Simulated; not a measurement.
## Single-point calculation of BSiNH6O2

The run: single-point calculation of BSiNH6O2. Method and program: UKS SVWN5/aug-pcseg-2.

Some settings of this run were made unusual or wrong on purpose. The geometry comes from this level: PBE0-D4/def2-TZVP.

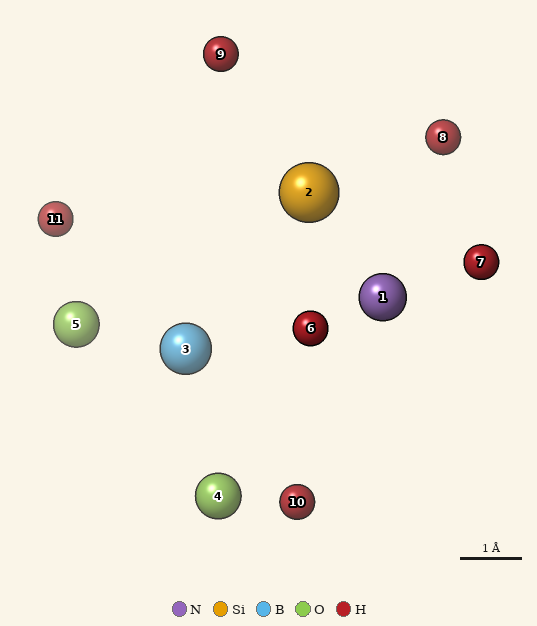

Figure 1. The structure as given in the input (ball-and-stick view, seen at an oblique angle; atoms are numbered from 1 in the order of the input). Sticks are drawn by distance; a stretched bond gets none, so the picture shows separate pieces.

**Input**
```yaml
crystal:
  periodic: [false, false, false]
  atoms:
    - {symbol: N, position_ang: [1.597878, 0.426963, 2.865815]}
    - {symbol: Si, position_ang: [-1.208164, -0.063730, 1.207536]}
    - {symbol: B, position_ang: [-0.066718, -0.122143, -2.468938]}
    - {symbol: O, position_ang: [2.261517, 0.870482, -2.902873]}
    - {symbol: O, position_ang: [-1.330711, -1.018604, -4.519869]}
    - {symbol: H, position_ang: [2.830619, -1.026224, 2.974286]}
    - {symbol: H, position_ang: [1.495317, 1.289547, 4.563210]}
    - {symbol: H, position_ang: [-2.836595, 2.159834, 1.788617]}
    - {symbol: H, position_ang: [-2.679481, -2.350932, 1.993611]}
    - {symbol: H, position_ang: [3.002756, 1.462323, -1.345494]}
    - {symbol: H, position_ang: [-2.943015, -1.735229, -4.116972]}
basis:
  gaussian: {orbitals: aug-pcseg-2, nuclear_model: gaussian}
magnetization: {spin_polarized: true, initial_magnetization: 0}
hamiltonian: {xc: {name: SVWN5}}
```

Hardware: 4 threads of Arm Neoverse V2, 23 GiB of memory available, shared host.

Command:
```bash
dft run in.yaml --threads 4 --pin off --events-out ev --progress --plain --max-ram 10444MiB
```

**Log**
```
Functional definition: SVWN5
  name "SVWN5"
  cite "Dirac, Proc. Camb. Phil. Soc. 26, 376 (1930) doi:10.1017/S0305004100016108"
  cite "Slater, Phys. Rev. 81, 385 (1951) doi:10.1103/PhysRev.81.385"
  cite "Vosko, Wilk & Nusair, Can. J. Phys. 58, 1200 (1980) doi:10.1139/p80-159"
  exchange = slater_x
  correlation = vwn5_c
1474 factors; their error is unknown
mean field evaluation 1: about -14060.4379 eV, gradient 1.1e2 eV
mean field evaluation 2: about -13082.1549 eV, gradient 2.0e2 eV
mean field evaluation 4: about -13846.9999 eV, gradient 1.6e2 eV
mean field evaluation 8: about -14122.5645 eV, gradient 3.6e0 eV
mean field evaluation 16: about -14122.7750 eV, gradient 9.6e-2 eV
mean field evaluation 32: about -14123.5589 eV, gradient 2.5e-5 eV
mean field evaluation 64: about -14122.9511 eV, gradient 3.1e0 eV
mean field evaluation 96: about -14121.4626 eV, gradient 1.1e1 eV
mean field evaluation 128: about -14123.0695 eV, gradient 3.2e0 eV
mean field evaluation 160: about -14123.3742 eV, gradient 3.8e-1 eV
mean field evaluation 192: about -14116.8270 eV, gradient 1.0e1 eV
mean field evaluation 224: about -14123.5434 eV, gradient 1.3e0 eV
mean field evaluation 256: about -14122.5185 eV, gradient 3.4e0 eV
mean field evaluation 288: about -14123.3223 eV, gradient 2.8e0 eV
mean field -14123.55957538 eV, -519.0312411026 hartree, gradient 8.4e-6 eV, S^2 2.037881; 22 other end points of the search recorded, 0 dependent functions left out
reference -14123.55969290 eV, -519.0312454217 hartree; 24, 24 occupied and 348, 348 virtual orbitals, 1474 factors
Total energy: -14123.55969290 eV, -519.0312454217 hartree
```

**Outcome**

```csv
quantity,value
outcome,converged
total energy,−14123.5597 eV
⟨S²⟩,2.038
SCF solution under orbital rotations,stable
wall time,57 s (CPU time 3.3 min)
peak memory,1.7 GiB
```

A setting was made wrong on purpose: the coordinates are scaled as if typed in the wrong unit. The run converged all the same; its numbers are those of the faulty input and shouldn't be used. ⟨S²⟩ is 2.04 against 0.00 for a pure state: the solution is spin-contaminated.
